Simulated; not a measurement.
## Preparing BeH2 (Ibam) as a host crystal

Aim: the runs on the perfect crystal BeH2 (Ibam) that a defect calculation needs first.

Program: an electronic-structure code. Level of theory: plane-wave PAW DFT, r2SCAN; relaxation of the host's cell and atoms, in the first sound run; inputs show where later runs differ. Results are calculated unless marked as measured.

### 1. Set-up

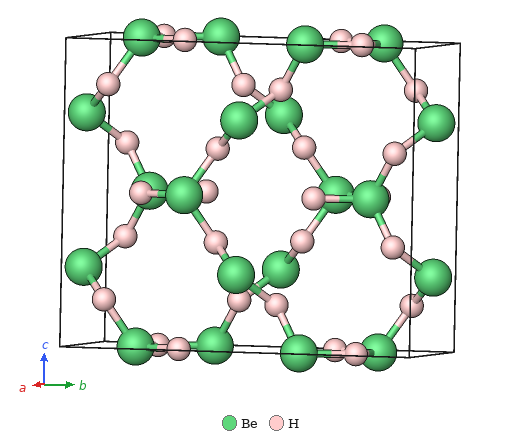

The cell as given, slightly off an axis (beryllium green, hydrogen pink). This picture shows the conventional cell, with its axes. Some periodic images of atoms are drawn too.

### 2. Host cell relaxation

Cell and atoms are relaxed together, until forces and stress fall under their thresholds.

File cell/input.yaml:

```yaml
crystal:
  lattice:
    - [-2.0508216, 4.480258, 3.8179129]
    - [2.0508216, -4.480258, 3.8179129]
    - [2.0508216, 4.480258, -3.8179129]
  atoms:
    - { symbol: Be, position: [0.25, 0.75, 0.5] }
    - { symbol: Be, position: [0.75, 0.25, 0.5] }
    - { symbol: Be, position: [0.16863063, 0.62182736, 0.79045798] }
    - { symbol: Be, position: [0.66863062, 0.87817264, 0.54680327] }
    - { symbol: Be, position: [0.33136937, 0.12182736, 0.45319673] }
    - { symbol: Be, position: [0.83136938, 0.37817264, 0.20954202] }
    - { symbol: H, position: [0.56318209, 0.37686836, 0.63663296] }
    - { symbol: H, position: [0.2597646, 0.07345087, 0.63663296] }
    - { symbol: H, position: [0.7597646, 0.12313164, 0.18631373] }
    - { symbol: H, position: [0.93681791, 0.57345087, 0.81368627] }
    - { symbol: H, position: [0.68851873, 0.2244509, 0.91296963] }
    - { symbol: H, position: [0.18851873, 0.2755491, 0.46406783] }
    - { symbol: H, position: [0.31148127, 0.7755491, 0.08703037] }
    - { symbol: H, position: [0.81148127, 0.7244509, 0.53593217] }
    - { symbol: H, position: [0.06318209, 0.42654913, 0.18631373] }
    - { symbol: H, position: [0.2402354, 0.87686836, 0.81368627] }
    - { symbol: H, position: [0.7402354, 0.92654913, 0.36336704] }
    - { symbol: H, position: [0.43681791, 0.62313164, 0.36336704] }
basis:
  ecutwfc: 500
  xc_grid: 2
hamiltonian:
  xc: r2scan
kpoints:
  mp_grid: { grid: [8, 8, 8] }
scf:
  occupations: { method: fixed }
  max_iter: 100
relax:
  f_tol: 0.005
  max_steps: 60
  cell: {}
output:
  forces: true
  stress: true
checkpoint:
  write: "../cell.run"
  compress: false
  write_wavefunctions: false
  write_every: 100000
```

The run is started by

```
> dft run input.yaml --threads 4 --pin off --max-ram 7536MiB --backend cpu --events-out ev --progress --plain --runs-dir out
```

Numbers of over 12 decimals in the logs are rounded to 6 here.

What it wrote:

```text
[... repeated set-up lines and file paths are left out, and long positions are rounded to six places ...]
Engine: dft, x86_64-unknown-linux-gnu
Pseudopotentials: kind: paw
Pseudopotential: Be, paw, valence charge 2, recommended cutoff 500 eV (meta_gga), Be.paw
Pseudopotential: H, paw, valence charge 1, recommended cutoff 500 eV (meta_gga), H.paw
Functional definition: r2SCAN
  parameter k0 = 0.174
  parameter k1 = 0.065
  parameter a1 = 4.9479
  exchange = r2scan_x(k0 = k0, k1 = k1, a1 = a1)
  correlation = r2scan_c
Crystal: 18 atoms, lattice volume = 140.319 Å³
Basis set: ecut = 500 eV, 3611 PW (Γ), exchange–correlation on 96×96×96 points (8 copies of the dense FFT grid, shifted against one another)
Bands: 30, of which v1, the nominal top of the filled ones, is band 12 counted from 1 (11 counted from 0)
Symmetry: 8 space group operations
Space group: Ibam (ITA 72), of the structure as read, at distance tolerance 5.2e-5 Å
k-points: 95 of 512
Non-local potential: Be, projectors of the file, l = 0: 2, l = 1: 2, l = 2: 1
Non-local potential: H, projectors of the file, l = 0: 2, l = 1: 1
PAW form: soft (Blöchl's): semilocal exchange-correlation on the pseudo side does not see the compensation charge
PAW frozen core: Be, regenerated for the run's functional (the file was generated under x = pbe(κ = 0.804, μ = 0.219515), c = pbe(β = 0.066725))
PAW one-centre angular grid: Be, 302 points (default); XC on 255 of its mesh's 2635 points in the sphere
PAW one-centre angular grid: H, 302 points (default); XC on 160 Gauss nodes
Initial density: superposition of atomic densities (neutral atoms: chi_scale 0, normalization atom), corrected by the library's trained network
Initial wavefunctions: pseudopotential atomic-orbital guess
Functional: x = r2scan, c = r2scan; τ floored in thin density (d = 2e-4 eV/Å³)
SCF iter   1: F=—  HF=-752.968040 eV  |F-HF|=—  |Δ(HF+E_count)|=         —  Δρ=4.39e-3  dr2=3.55e-2  dr2_τ=1.92e-1  ethr=1.77e-3  ⟨swp⟩=5.4  Hψ=12690  notcnv=0  defer=1312
preconditioner: auto → none  [insulator: Δε(μ)=5.768 eV  Ē_g=12.682 eV  n_scr=16 (ndim 8)  ℏωp=15.4 eV  f_vac=0.000  ε∞_Penn≈2.5]
SCF iter   2: F=—  HF=-752.988147 eV  |F-HF|=—  |Δ(HF+E_count)|=   2.01e-2  Δρ=3.18e-3  dr2=1.23e-2  dr2_τ=1.74e-4  ethr=1.48e-4  ⟨swp⟩=2.0  Hψ=5186  notcnv=0  defer=1287
SCF iter   3: F=—  HF=-752.993033 eV  |F-HF|=—  |Δ(HF+E_count)|=   4.89e-3  Δρ=8.87e-4  dr2=8.11e-4  dr2_τ=3.78e-5  ethr=5.13e-5  ⟨swp⟩=2.0  Hψ=3094  notcnv=0  defer=665
automatic band count: iteration 3 solves 21 bands in place of 30: the levels show a gap, and the empty bands left out lie too high to hold charge; the band table lists the bands solved (type scf.n_extra_bands for more)
SCF iter   4: F=—  HF=-752.993363 eV  |F-HF|=—  |Δ(HF+E_count)|=   3.30e-4  Δρ=2.21e-4  dr2=4.37e-5  dr2_τ=1.47e-6  ethr=3.38e-6  ⟨swp⟩=2.9  Hψ=3045  notcnv=0  defer=665
SCF iter   5: F=—  HF=-752.993364 eV  |F-HF|=—  |Δ(HF+E_count)|=   1.28e-6  Δρ=3.20e-5  dr2=3.39e-6  dr2_τ=3.45e-8  ethr=1.82e-7  ⟨swp⟩=2.7  Hψ=2831  notcnv=0  defer=181
SCF iter   6: F=-752.993363 eV  HF=-752.993363 eV  |F-HF|=2.36e-8  |Δ(HF+E_count)|=   1.03e-6  Δρ=5.87e-6  dr2=3.49e-8  dr2_τ=1.48e-9  ethr=4.17e-10  ⟨swp⟩=3.5  Hψ=7452  notcnv=0
SCF 1 converged in 6 iterations: F = -752.993363 eV  dr2 = 3.49e-8
  greatest PAW one-centre occupation: 0.380 electrons in one spin orbital (limit 2), on the H atom at site 13 (counted from 0), in its partial waves of l = 0
relax step   1: F+E_penalty+E_count = -752.99336317 eV  Δ(F+E_penalty+E_count) = +0.000e0 eV  max|allowed force component| = 3.451e-2 eV/Å  Δτ_max = 0.0000 Å  P = -0.143 GPa  Ω = 140.319 Å³  (6 SCF iters, dr2 threshold 1.00e-7 eV, accepted)
[... the SCF cycles and remarks between the steps are left out from here to the last step ...]
relax step   2: F+E_penalty+E_count = -752.99390749 eV  Δ(F+E_penalty+E_count) = -5.443e-4 eV  max|allowed force component| = 1.167e-2 eV/Å  Δτ_max = 0.0047 Å  P = -0.069 GPa  Ω = 140.213 Å³  energy of the carried Pulay correction = +2.099e-5 eV  (4 SCF iters, dr2 threshold 7.44e-8 eV, accepted)
relax step   3: F+E_penalty+E_count = -752.99404307 eV  Δ(F+E_penalty+E_count) = -1.356e-4 eV  max|allowed force component| = 2.037e-3 eV/Å  Δτ_max = 0.0032 Å  P = +0.003 GPa  Ω = 140.196 Å³  energy of the carried Pulay correction = +2.440e-5 eV  (4 SCF iters, dr2 threshold 3.08e-8 eV, accepted)
Initial wavefunctions: pseudopotential atomic-orbital guess (no wavefunctions were taken with the density)
iter 1 solved again at ethr=9.40e-7 eV; its pass at ethr=3.10e-3 eV (dr2=2.26e-4 eV) is discarded
SCF iter   1: F=—  HF=-752.994026 eV  |F-HF|=—  |Δ(HF+E_count)|=         —  Δρ=3.64e-6  dr2=1.32e-8  dr2_τ=1.01e-9  ethr=9.40e-7  ⟨swp⟩=3.1  Hψ=17528  notcnv=0  defer=1508
eigensolver tolerance schedule: the retry pair's looser diagonalisation over-reported the residual by 17121.03 of it (diagonalisation noise at an unbounded share of the residual, at the tolerance the schedule requests for it); [...]
SCF iter   2: F=—  HF=-752.994017 eV  |F-HF|=—  |Δ(HF+E_count)|=   9.61e-6  Δρ=1.88e-6  dr2=1.82e-9  dr2_τ=2.56e-10  ethr=5.49e-11  ⟨swp⟩=2.9  Hψ=3483  notcnv=0  defer=1267
SCF iter   3: F=—  HF=-752.994017 eV  |F-HF|=—  |Δ(HF+E_count)|=   2.10e-9  Δρ=7.72e-7  dr2=3.01e-10  dr2_τ=3.93e-11  ethr=7.59e-12  ⟨swp⟩=2.0  Hψ=2954  notcnv=0  defer=1267
SCF iter   4: F=-752.994017 eV  HF=-752.994017 eV  |F-HF|=0.00e0  |Δ(HF+E_count)|=  4.86e-10  Δρ=5.83e-8  dr2=3.06e-12  dr2_τ=2.15e-13  ethr=1.00e-12  ⟨swp⟩=4.0  Hψ=6453  notcnv=0
SCF 4 converged in 4 iterations: F = -752.994017 eV  dr2 = 3.06e-12
relax step   4: F+E_penalty+E_count = -752.99401653 eV  Δ(F+E_penalty+E_count) = +2.655e-5 eV  max|allowed force component| = 2.063e-3 eV/Å  Δτ_max = 0.0000 Å  P = +0.002 GPa  Ω = 140.196 Å³  stress off target by 9.94e-3 GPa  SCF on the basis re-selected at this cell (its energy is not comparable with the rows above)  (4 SCF iters)
basis re-selected at this cell: Δ(F+E_penalty+E_count) = +2.655e-5 eV, ΔP = -0.000 GPa vs the last step (what re-selecting the basis moved, of the pressure what is left beyond the Pulay correction that the steps carried, after the strain that the cell walked [...]
SCF converged after 4 iterations
Free energy (F): -752.994017 eV
Harris-Foulkes:  -752.994017 eV  (|F-HF|=0.00e0)
Internal energy: -752.994017 eV  (E = F + TS)
E sigma→0 (E₀):  -752.994017 eV
Fermi energy:    -1.882246 eV
--- Per-component energies (eV) ---
  E_band       = -101.414532
  E_kinetic    = 288.766859
  E_local      = -285.451940  (includes V_loc(G=0)·N_el)
  E_nonlocal   = 46.035907
  E_hartree    = 69.057049
  E_xc         = -221.823018
  E_vxc        = -283.870569  (∫ρ·V_xc dr)
  E_paw        = -372.545480  (= ΣΔE_a)
  E_vpaw       = -17.261801  (= ΣTr[D̂ρ^β])
  E_aug_tail   = -0.005844  (compensation charges beyond the density's cutoff)
  E_vtau       = 12.258774  (kinetic-family band-sum trace: ∫τ·v_τ [+ j·A + Jᵃ·Aᵃ] dr)
  E_ewald      = -276.955387
  E_core_change = -0.072162  (= ΣΔE_core)
  E_smearing   = -0.000000  (= −TS)
  E_closure    = 0.000000  (closes the sum)
  Σ components = -752.994017   (vs F -752.994017, Δ=0.00e0)
--- Forces (eV/Å), atoms counted from 1 ---
  atom   1  Be    -0.00000000     0.00000000     0.00000000
  atom   2  Be     0.00000000     0.00000000    -0.00000000
  atom   3  Be    -0.00203180     0.00127711    -0.00000000
  atom   4  Be     0.00203180     0.00127711    -0.00000000
  atom   5  Be    -0.00203180    -0.00127711     0.00000000
  atom   6  Be     0.00203180    -0.00127711     0.00000000
  atom   7  H      0.00022434     0.00024222    -0.00028777
  atom   8  H      0.00022434     0.00024222     0.00028777
  atom   9  H     -0.00022434     0.00024222     0.00028777
  atom  10  H      0.00022434    -0.00024222     0.00028777
  atom  11  H     -0.00206314     0.00170595    -0.00000000
  atom  12  H      0.00206314     0.00170595     0.00000000
  atom  13  H      0.00206314    -0.00170595     0.00000000
  atom  14  H     -0.00206314    -0.00170595    -0.00000000
  atom  15  H     -0.00022434     0.00024222    -0.00028777
  atom  16  H      0.00022434    -0.00024222    -0.00028777
  atom  17  H     -0.00022434    -0.00024222    -0.00028777
  atom  18  H     -0.00022434    -0.00024222     0.00028777
  max |Σ_I F_I| component: 1.79e-18 eV/Å
--- Stress (GPa, compression-positive) ---
        0.009937      -0.000000      -0.000000
       -0.000000       0.001970       0.000000
       -0.000000       0.000000      -0.004613
  P = ⅓ Tr σ = 0.0024 GPa (0.024 kbar)
--- Relaxed structure (3 steps of the walk, 3 accepted, 1 SCFs on fresh bases) ---
  F+E_penalty+E_count = -752.99401653 eV   max|allowed force component| = 2.063e-3 eV/Å   (the final SCF, on the basis selected at the relaxed cell)
  cell:  # Å, volume = 140.1957 Å³
    - [-2.050633, 4.476511, 3.818097]
    - [2.050633, -4.476511, 3.818097]
    - [2.050633, 4.476511, -3.818097]
  atoms:
    - { symbol: Be, position: [0.25, 0.75, 0.500000] }
    - { symbol: Be, position: [0.750000, 0.250000, 0.500000] }
    - { symbol: Be, position: [0.168095, 0.622524, 0.790619] }
    - { symbol: Be, position: [0.668095, 0.877476, 0.545570] }
    - { symbol: Be, position: [0.331905, 0.122524, 0.454430] }
    - { symbol: Be, position: [0.831905, 0.377476, 0.209381] }
    - { symbol: H, position: [0.563540, 0.377085, 0.636943] }
    - { symbol: H, position: [0.259858, 0.073403, 0.636943] }
    - { symbol: H, position: [0.759858, 0.122915, 0.186455] }
    - { symbol: H, position: [0.936460, 0.573403, 0.813545] }
    - { symbol: H, position: [0.689075, 0.222954, 0.912029] }
    - { symbol: H, position: [0.189075, 0.277046, 0.466122] }
    - { symbol: H, position: [0.310925, 0.777046, 0.087971] }
    - { symbol: H, position: [0.810925, 0.722954, 0.533878] }
    - { symbol: H, position: [0.063540, 0.426597, 0.186455] }
    - { symbol: H, position: [0.240142, 0.877085, 0.813545] }
    - { symbol: H, position: [0.740142, 0.926597, 0.363057] }
    - { symbol: H, position: [0.436460, 0.622915, 0.363057] }
```

The job ended after 11 s (4 threads of Intel Xeon 6975P-C (Granite Rapids), shared host; peak memory 0.92 GiB; 42 s of CPU time).

Step by step:

| step | energy less that of the first step (eV) | largest force component (eV/Å) | pressure (GPa) | volume (Å³) |
| --- | --- | --- | --- | --- |
| 1 | 0.0000 | 0.0345 | -0.14 | 140.32 |
| 2 | -0.0005 | 0.0117 | -0.07 | 140.21 |
| 3 | -0.0007 | 0.0020 | 0.00 | 140.20 |
| 4* | -0.0007 | 0.0021 | 0.00 | 140.20 |

Relaxation steps marked * repeat the geometry before them on a plane-wave basis chosen anew for their cell, so energy and pressure can jump there.

The run keeps the 8 symmetry operations that it works with, so distortions that break them were not tested.

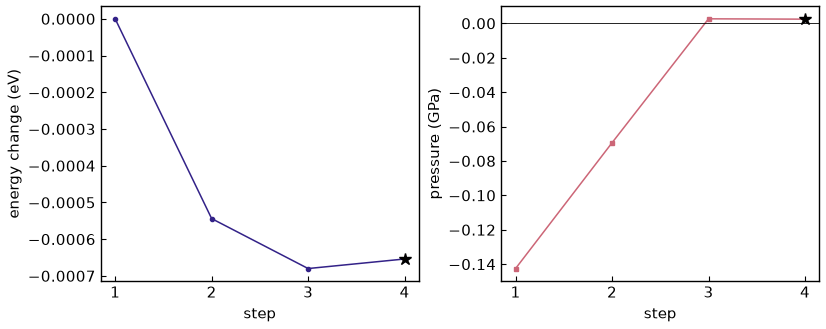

Energy and pressure along the relaxation. Stars mark steps on a basis chosen anew.

| conventional cell, symmetrised | before | after | change |
| --- | --- | --- | --- |
| a (Å) | 4.102 | 4.101 | -0.0 % |
| b (Å) | 8.961 | 8.953 | -0.1 % |
| c (Å) | 7.636 | 7.636 | +0.0 % |
| volume (Å³/atom) | 7.80 | 7.79 | -0.1 % |

Numbers from this step:

- pressure: 0.002431 GPa

The cell shrank by 0.1 % in volume. First to last step the energy falls by 0.001 eV, across changes of basis; the largest move, 0.008 Å, is that of H13 and 3 other atoms alike.

### 3. Primitive cell on a dense mesh

A dense mesh gives the host's converged energy, against which the supercell's sampling is tested.

This step: plane-wave PAW DFT, r2SCAN; single point of the host's primitive cell on a dense mesh.

File dense/input.yaml:

```yaml
crystal:
  lattice:
    - [-2.0506329955, 4.4765108657, 3.818097322]
    - [2.0506329955, -4.4765108657, 3.818097322]
    - [2.0506329955, 4.4765108657, -3.818097322]
  atoms:
    - { symbol: Be, position: [0.25, 0.75, 0.5] }
    - { symbol: Be, position: [0.75, 0.25, 0.5] }
    - { symbol: Be, position: [0.1680945684, 0.6225240865, 0.7906186549] }
    - { symbol: Be, position: [0.6680945684, 0.8774759135, 0.545570482] }
    - { symbol: Be, position: [0.3319054316, 0.1225240865, 0.454429518] }
    - { symbol: Be, position: [0.8319054316, 0.3774759135, 0.2093813451] }
    - { symbol: H, position: [0.5635396407, 0.3770850654, 0.6369425726] }
    - { symbol: H, position: [0.2598575072, 0.0734029319, 0.6369425726] }
    - { symbol: H, position: [0.7598575072, 0.1229149346, 0.1864545752] }
    - { symbol: H, position: [0.9364603593, 0.5734029319, 0.8135454248] }
    - { symbol: H, position: [0.689075463, 0.2229536726, 0.9120291356] }
    - { symbol: H, position: [0.189075463, 0.2770463274, 0.4661217903] }
    - { symbol: H, position: [0.310924537, 0.7770463274, 0.0879708644] }
    - { symbol: H, position: [0.810924537, 0.7229536726, 0.5338782097] }
    - { symbol: H, position: [0.0635396407, 0.4265970681, 0.1864545752] }
    - { symbol: H, position: [0.2401424928, 0.8770850654, 0.8135454248] }
    - { symbol: H, position: [0.7401424928, 0.9265970681, 0.3630574274] }
    - { symbol: H, position: [0.4364603593, 0.6229149346, 0.3630574274] }
basis:
  ecutwfc: 500
  xc_grid: 2
hamiltonian:
  xc: r2scan
kpoints:
  mp_grid: { grid: [8, 8, 8] }
scf:
  occupations: { method: fermi_dirac, width: 0.01 }
  max_iter: 80
```

What it wrote:

```text
[...]
Crystal: 18 atoms, lattice volume = 140.196 Å³
Basis set: ecut = 500 eV, 3603 PW (Γ), exchange–correlation on 96×96×96 points (8 copies of the dense FFT grid, shifted against one another)
Bands: 30, of which v1, the nominal top of the filled ones, is band 12 counted from 1 (11 counted from 0)
Symmetry: 8 space group operations
[...]
k-points: 95 of 512
[...]
SCF iter   1: F=—  HF=-752.969878 eV  |F-HF|=—  |Δ(HF+E_count)|=         —  Δρ=4.40e-3  dr2=3.58e-2  dr2_τ=1.93e-1  ethr=1.77e-3  ⟨swp⟩=7.0  Hψ=15958  notcnv=0  defer=257
[...]
SCF iter   6: F=-752.994017 eV  HF=-752.994017 eV  |F-HF|=1.85e-8  |Δ(HF+E_count)|=   4.82e-7  Δρ=6.38e-6  dr2=4.28e-8  dr2_τ=1.53e-9  ethr=5.84e-10  ⟨swp⟩=1.6  Hψ=5230  notcnv=0
SCF 1 converged in 6 iterations: F = -752.994017 eV  dr2 = 4.28e-8
[...]
SCF converged after 6 iterations
Free energy (F): -752.994017 eV
[...]
Internal energy: -752.994017 eV  (E = F + TS)
E sigma→0 (E₀):  -752.994017 eV
Fermi energy:    1.118591 eV
[...]
```

Wall time 3.4 s (4 threads); peak memory 0.86 GiB; 13 s of CPU time.

The column dr2 measures how far the density is from self-consistency, as an energy; F and HF (Harris–Foulkes) agree once it is small.

(Continued in part 2 of 3.)

[Logs are printed without paths, hosts, clocks, repeated set-up lines and the standing remarks that a program may print on its own settings, such as how far it seeks lower states.]

[Hosts, paths, dates, database ids (printed as entryN), source tags and the programs' standing remarks are cut or masked in the printed files.]

[Runs of the host that timed out are not shown.]

[For some hosts the program warned that the k-mesh of the response run may be too coarse for force constants and the static dielectric constant; such warnings are not always shown.]
